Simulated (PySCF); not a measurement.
## Excited-state calculation, with input and output: CH2F2

- system: CH2F2, SMILES FCF
- method: TDDFT (PW91)/6-311+G*, RKS, C-PCM solvent ethanol (PySCF 2.14.0)

The geometry comes from this level: PBE0-D4/def2-TZVP.

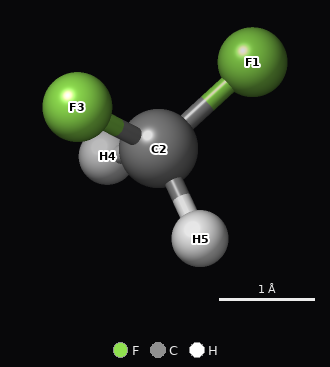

The structure as given in the input (ball-and-stick view, seen at a tilt; atoms are numbered from 1 in the order of the input).

## Key numbers

| quantity | value |
| --- | --- |
| outcome | converged |
| total energy | −238.996247 hartree |
| solvation energy | −0.006316 hartree |
| basis functions | 72 |
| HOMO | −8.07 eV |
| LUMO | −0.01 eV |
| dipole moment | 2.35 D |
| lowest excitation | 8.04 eV |
| hardware | 1 thread of AMD EPYC (Zen 3), 24 GiB of memory available, shared host |
| wall time | 26 s |
| peak memory | 0.44 GiB |

## Input (job.py)
```python
from pyscf import gto, dft, tdscf, solvent

mol = gto.Mole()
mol.atom = '''
F   -1.073300   0.191200   0.698300
C    0.010100  -0.016900  -0.082300
F    1.090500  -0.179200   0.713200
H   -0.142700  -0.932900  -0.659500
H    0.165300   0.864200  -0.711100
'''
mol.verbose = 4
mol.basis = '6-311+g*'
mol.max_memory = 1860
mol.spin = 0
mol.charge = 0
mol.build()

ks = dft.RKS(mol)
ks.xc = 'pw91'
ks = ks.density_fit(auxbasis='cc-pvdz-jkfit')
ks = ks.PCM()
ks.with_solvent.method = 'C-PCM'
ks.with_solvent.eps = 24.852
ks.kernel()

energy = ks.e_tot
print('Final energy', energy)

td = ks.TDDFT()
td.nstates = 10
td.kernel()
td.analyze()
roots = td.e * 27.211386
osc = td.oscillator_strength()
print('state   eV      nm      f')
for i, (w, f) in enumerate(zip(roots, osc), 1):
    print('%3d %9.4f %8.1f %9.5f' % (i, w, 1239.842 / w, f))
```

Command:
```bash
OMP_NUM_THREADS=1 python job.py
```

## The program's output
```
PySCF version 2.14.0

[INPUT] num. atoms = 5
[INPUT] num. electrons = 26
[INPUT] charge = 0
[INPUT] spin (= nelec alpha-beta = 2S) = 0
[INPUT] symmetry False subgroup None
[INPUT] Mole.unit = angstrom
[INPUT] Symbol           X                Y                Z      unit          X                Y                Z       unit  Magmom
[INPUT]  1 F     -1.073300000000   0.191200000000   0.698300000000 AA   -2.028243049496   0.361315635017   1.319595752784 Bohr   0.0
[INPUT]  2 C      0.010100000000  -0.016900000000  -0.082300000000 AA    0.019086233858  -0.031936371505  -0.155524460052 Bohr   0.0
[INPUT]  3 F      1.090500000000  -0.179200000000   0.713200000000 AA    2.060746338838  -0.338638921522   1.347752672040 Bohr   0.0
[INPUT]  4 H     -0.142700000000  -0.932900000000  -0.659500000000 AA   -0.269663917975  -1.762925501607  -1.246274379151 Bohr   0.0
[INPUT]  5 H      0.165300000000   0.864200000000  -0.711100000000 AA    0.312371728391   1.633101316849  -1.343784247178 Bohr   0.0

nuclear repulsion = 77.4682105673984
number of shells = 36
number of NR pGTOs = 115
number of NR cGTOs = 72
basis = 6-311+g*
ecp = {}

******** <class 'pyscf.solvent._attach_solvent.PCMDFRKS'> ********
method = PCMDFRKS
initial guess = minao
damping factor = 0
level_shift factor = 0
DIIS = <class 'pyscf.scf.diis.CDIIS'>
diis_start_cycle = 1
diis_space = 8
diis_damp = 0
SCF conv_tol = 1e-09
SCF conv_tol_grad = None
SCF max_cycles = 50
direct_scf = False
XC library pyscf.dft.libxc version 7.0.0
    S. Lehtola, C. Steigemann, M. J.T. Oliveira, and M. A.L. Marques.,  SoftwareX 7, 1–5 (2018)
XC functionals = pw91
    J. P. Perdew. In P. Ziesche and H. Eschrig, editors, Proceedings of the 75. WE-Heraeus-Seminar and 21st Annual International Symposium on Electronic Structure of Solids, 11. Berlin, 1991. Akademie Verlag.
    J. P. Perdew, J. A. Chevary, S. H. Vosko, K. A. Jackson, M. R. Pederson, D. J. Singh, and C. Fiolhais.,  Phys. Rev. B 46, 6671 (1992)
    J. P. Perdew, J. A. Chevary, S. H. Vosko, K. A. Jackson, M. R. Pederson, D. J. Singh, and C. Fiolhais.,  Phys. Rev. B 48, 4978 (1993)
    J. P. Perdew. In P. Ziesche and H. Eschrig, editors, Proceedings of the 75. WE-Heraeus-Seminar and 21st Annual International Symposium on Electronic Structure of Solids, 11. Berlin, 1991. Akademie Verlag.
    J. P. Perdew, J. A. Chevary, S. H. Vosko, K. A. Jackson, M. R. Pederson, D. J. Singh, and C. Fiolhais.,  Phys. Rev. B 46, 6671 (1992)
    J. P. Perdew, J. A. Chevary, S. H. Vosko, K. A. Jackson, M. R. Pederson, D. J. Singh, and C. Fiolhais.,  Phys. Rev. B 48, 4978 (1993)
radial grids:
    Treutler-Ahlrichs [JCP 102, 346 (1995); DOI:10.1063/1.469408] (M4) radial grids

becke partition: Becke, JCP 88, 2547 (1988); DOI:10.1063/1.454033
pruning grids: <function nwchem_prune>
grids dens level: 3
symmetrized grids: False
atomic radii adjust function: <function treutler_atomic_radii_adjust>
small_rho_cutoff = 0
******** <class 'pyscf.solvent.pcm.PCM'> (In testing) ********

WARN: PCM is an experimental feature. It is still in testing.
Features and APIs may be changed in the future.

lebedev_order = 29 (302 grids per sphere)
eps = 24.852
frozen = False
Set gradient conv threshold to 3.16228e-05
Initial guess from minao.
tot grids = 62264
PCM E_diel = -0.000132115566791606
Solvent Energy = -0.000132115566791606
init E= -239.216836964379
  HOMO = -0.344152259772386  LUMO = -0.0112916837045518  gap/eV = 9.05760
PCM E_diel = -0.00953203972928447
Solvent Energy = -0.00953203972928447
cycle= 1 E= -238.939571415863  delta_E= 0.277  |g|= 0.633  |ddm|= 1.56
  HOMO = -0.235573586353433  LUMO = 0.004962311274884  gap/eV = 6.54532
PCM E_diel = -0.00180510916378808
Solvent Energy = -0.00180510916378808
cycle= 2 E= -238.782987115048  delta_E= 0.157  |g|= 1.21  |ddm|= 0.857
  HOMO = -0.295173558082574  LUMO = 0.0017963403121948  gap/eV = 8.08096
PCM E_diel = -0.00657276463517132
Solvent Energy = -0.00657276463517132
cycle= 3 E= -238.995788804147  delta_E= -0.213  |g|= 0.0497  |ddm|= 0.585
  HOMO = -0.297344553436169  LUMO = -0.000358493952745837  gap/eV = 8.08140
PCM E_diel = -0.00630617670356527
Solvent Energy = -0.00630617670356527
cycle= 4 E= -238.996228871386  delta_E= -0.00044  |g|= 0.00896  |ddm|= 0.0328
  HOMO = -0.296118387536886  LUMO = -0.000256811324913926  gap/eV = 8.05080
PCM E_diel = -0.00629967641625193
Solvent Energy = -0.00629967641625193
cycle= 5 E= -238.996242214131  delta_E= -1.33e-05  |g|= 0.00457  |ddm|= 0.008
  HOMO = -0.296590657802103  LUMO = -0.000474060129154889  gap/eV = 8.05774
PCM E_diel = -0.00631205204559555
Solvent Energy = -0.00631205204559555
cycle= 6 E= -238.996246494507  delta_E= -4.28e-06  |g|= 0.000449  |ddm|= 0.00292
  HOMO = -0.296603789826769  LUMO = -0.000505730431318017  gap/eV = 8.05724
PCM E_diel = -0.00631578115032418
Solvent Energy = -0.00631578115032418
cycle= 7 E= -238.996246527736  delta_E= -3.32e-08  |g|= 2.68e-05  |ddm|= 0.0003
  HOMO = -0.296608785880377  LUMO = -0.000511908076105331  gap/eV = 8.05721
PCM E_diel = -0.00631574734507523
Solvent Energy = -0.00631574734507523
cycle= 8 E= -238.996246527814  delta_E= -7.85e-11  |g|= 1.37e-05  |ddm|= 2.1e-05
  HOMO = -0.296608533033826  LUMO = -0.000512393808522036  gap/eV = 8.05719
```

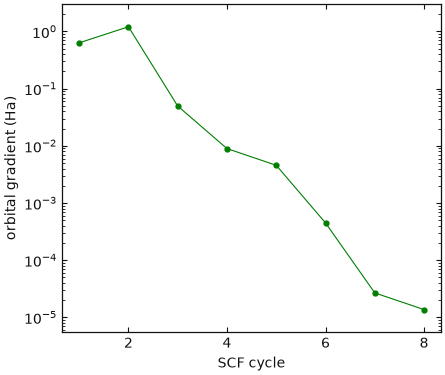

Convergence of the self-consistent field: orbital gradient against the SCF cycle. The residual falls almost steadily, with no more than small rises.

```
PCM E_diel = -0.00631571198618112
Solvent Energy = -0.00631571198618112
Extra cycle  E= -238.996246527724  delta_E= 9e-11  |g|= 2.85e-05  |ddm|= 1.9e-05
converged SCF energy = -238.996246527724
Final energy -238.99624652772442

******** <class 'pyscf.solvent._attach_solvent.PCMCasidaTDDFT'> for <class 'pyscf.solvent._attach_solvent.PCMDFRKS'> ********
nstates = 10 singlet
deg_eia_thresh = 1.000e-03
wfnsym = None
conv_tol = 1e-05
eigh lindep = 1e-12
eigh level_shift = 0
eigh max_cycle = 100

Solvent model for TDDFT:
******** <class 'pyscf.solvent.pcm.PCM'> (In testing) ********

WARN: PCM is an experimental feature. It is still in testing.
Features and APIs may be changed in the future.

lebedev_order = 29 (302 grids per sphere)
eps = 1.78
frozen = False
TDDFT non-equilibrium solvation with eps=1.78
Excitation energies (eV)
[ 8.04324642  8.56391294  8.78605701  9.03385746  9.74610333 10.11545824
 10.17567746 10.29451325 10.51425408 10.67703435]

** Singlet excitation energies and oscillator strengths **
      13 -> 14       -0.70687
      13 -> 15       -0.70645
      13 -> 16        0.70622
      13 -> 17       -0.70473
      12 -> 14        0.69940
      11 -> 14        0.69414
      12 -> 15       -0.11928
      10 -> 14       -0.70611
      11 -> 14       -0.11637
      12 -> 15       -0.69191
      11 -> 15       -0.27325
      12 -> 16        0.64798
      12 -> 17       -0.70632

** Transition electric dipole moments (AU) **
state          X           Y           Z        Dip. S.      Osc.
  1         0.0310      0.1807     -0.0052      0.0336      0.0066
  2         0.0001      0.0001      0.0000      0.0000      0.0000
  3         0.0626      0.3650     -0.0106      0.1372      0.0295
  4         0.0008     -0.0113     -0.3936      0.1551      0.0343
  5         0.4605     -0.0788      0.0031      0.2182      0.0521
  6        -0.0004      0.0067      0.2303      0.0531      0.0132
  7        -0.0000     -0.0000     -0.0002      0.0000      0.0000
  8        -0.0004      0.0060      0.2071      0.0429      0.0108
  9        -0.0483      0.0083     -0.0003      0.0024      0.0006
 10         0.0001     -0.0000      0.0000      0.0000      0.0000

** Transition velocity dipole moments (imaginary part, AU) **
state          X           Y           Z        Dip. S.      Osc.
  1         0.0089      0.0519     -0.0015      0.0028      0.0063
  2         0.0000      0.0000      0.0000      0.0000      0.0000
  3         0.0210      0.1224     -0.0036      0.0154      0.0319
  4         0.0003     -0.0038     -0.1338      0.0179      0.0360
  5         0.1659     -0.0284      0.0011      0.0283      0.0528
  6        -0.0001      0.0025      0.0870      0.0076      0.0136
  7        -0.0000     -0.0000     -0.0001      0.0000      0.0000
  8        -0.0001      0.0022      0.0761      0.0058      0.0102
  9        -0.0129      0.0022     -0.0001      0.0002      0.0003
 10         0.0000      0.0000      0.0000      0.0000      0.0000

** Transition magnetic dipole moments (imaginary part, AU) **
state          X           Y           Z
  1        -0.7144      0.1223     -0.0048
  2        -0.0013      0.0216      0.7419
  3         0.3053     -0.0523      0.0019
  4        -0.0001      0.0000      0.0001
  5        -0.0641     -0.3739      0.0107
  6         0.0001      0.0001      0.0003
  7        -0.0009      0.0140      0.4790
  8        -0.0001     -0.0001      0.0000
  9        -0.0408     -0.2380      0.0069
 10        -0.0003      0.0043      0.1444
state   eV      nm      f
  1    8.0432    154.1   0.00663
  2    8.5639    144.8   0.00000
  3    8.7861    141.1   0.02954
  4    9.0339    137.2   0.03432
  5    9.7461    127.2   0.05211
  6   10.1155    122.6   0.01316
  7   10.1757    121.8   0.00000
  8   10.2945    120.4   0.01082
  9   10.5143    117.9   0.00062
 10   10.6770    116.1   0.00000
```

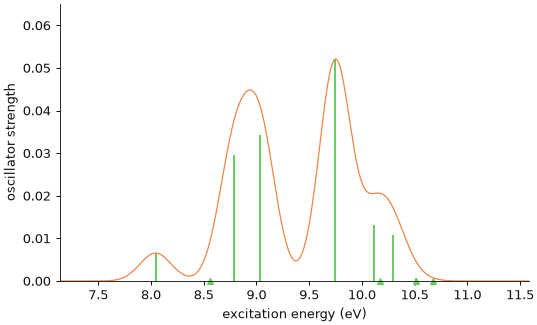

Computed excitations as sticks (degenerate states added up, dark ones marked on the axis), with a Gaussian envelope of 0.35 eV full width at half maximum, scaled to the tallest. Of the 10 states the lowest lies at 8.04 eV (f = 0.007); the strongest line is at 9.75 eV, or 127 nm (f = 0.052).

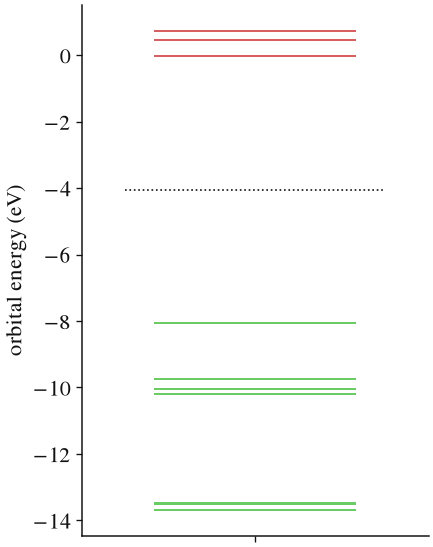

Orbital energies near the frontier; the dotted line parts filled from empty levels, and levels within 0.02 eV of each other stand side by side. Highest filled −8.07 eV, lowest empty −0.01 eV, 8.06 eV apart.
